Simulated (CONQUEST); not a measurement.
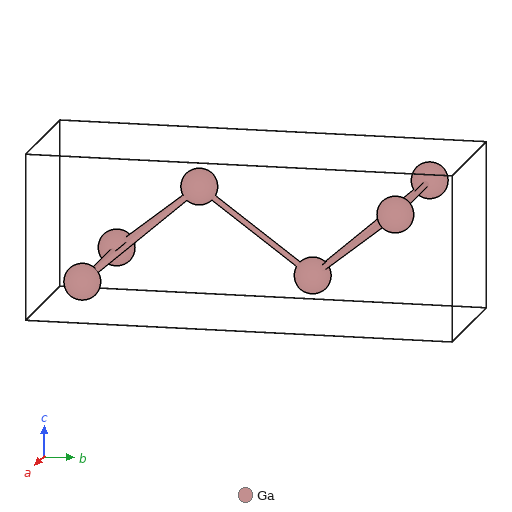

System: Ga, space group Cmcm (No. 63). The picture shows the conventional cell.

Structure:
```
CELL_PARAMETERS angstrom
2.90000 0.00000 0.00000
0.00000 3.17000 0.00000
0.00000 0.00000 8.13000
ATOMIC_POSITIONS crystal
Ga 0.00000 0.75000 0.13300
Ga 0.50000 0.75000 0.63300
Ga 0.00000 0.25000 0.86700
Ga 0.50000 0.25000 0.36700
```

How it was computed, with CONQUEST 1.3: DFT in numerical atomic orbitals with pseudopotentials, no spin polarisation; energies at scaled volumes of the given cell, shape and fractions fixed, counted from the fit's minimum, third-order Birch-Murnaghan fit. Level: PBE.

- k mesh: 9×8×4
- occupations: Fermi–Dirac
- smearing width: 0.05 eV
- potentials: PseudoDojo NC PBE
- program settings: basis DZP, grid points 32,32,80

Predict the energy and pressure against volume. The volume takes the values 17.56, 17.94, 18.31, 18.68, 19.06, 19.43, 19.81 Å³/atom.

A third-order Birch–Murnaghan fit gives V0 = 19.57 Å³/atom, B0 = 42 GPa and B′ = 6.4. The energy is 35.17 meV/atom at volume 17.56 Å³/atom and 0.37 meV/atom at 19.81 Å³/atom; the lowest computed point is at volume 19.43 Å³/atom (0.13 meV/atom). The pressure falls from 6.42 GPa at volume 17.56 Å³/atom to −0.56 GPa at 19.81 Å³/atom, and changes sign near 19.58 Å³/atom.

| volume (Å³/atom) | energy (meV/atom) | pressure (GPa) |
| --- | --- | --- |
| 17.56 | 35.17 | 6.42 |
| 17.94 | 21.99 | 4.88 |
| 18.31 | 12.64 | 3.41 |
| 18.68 | 5.78 | 2.24 |
| 19.06 | 1.88 | 1.11 |
| 19.43 | 0.13 | 0.35 |
| 19.81 | 0.37 | −0.56 |

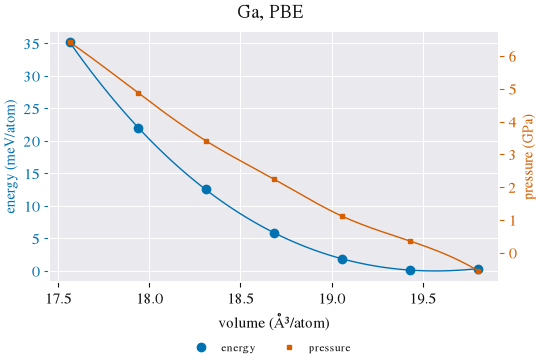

Note: shape and atomic fractions are frozen while scaling, which makes layered, chain and framework solids too stiff.

Cost: the PBE equation of state behind this took 11 min of wall time on one thread of Intel Xeon Platinum 8488C (Sapphire Rapids). The host was shared, so the time is rough.
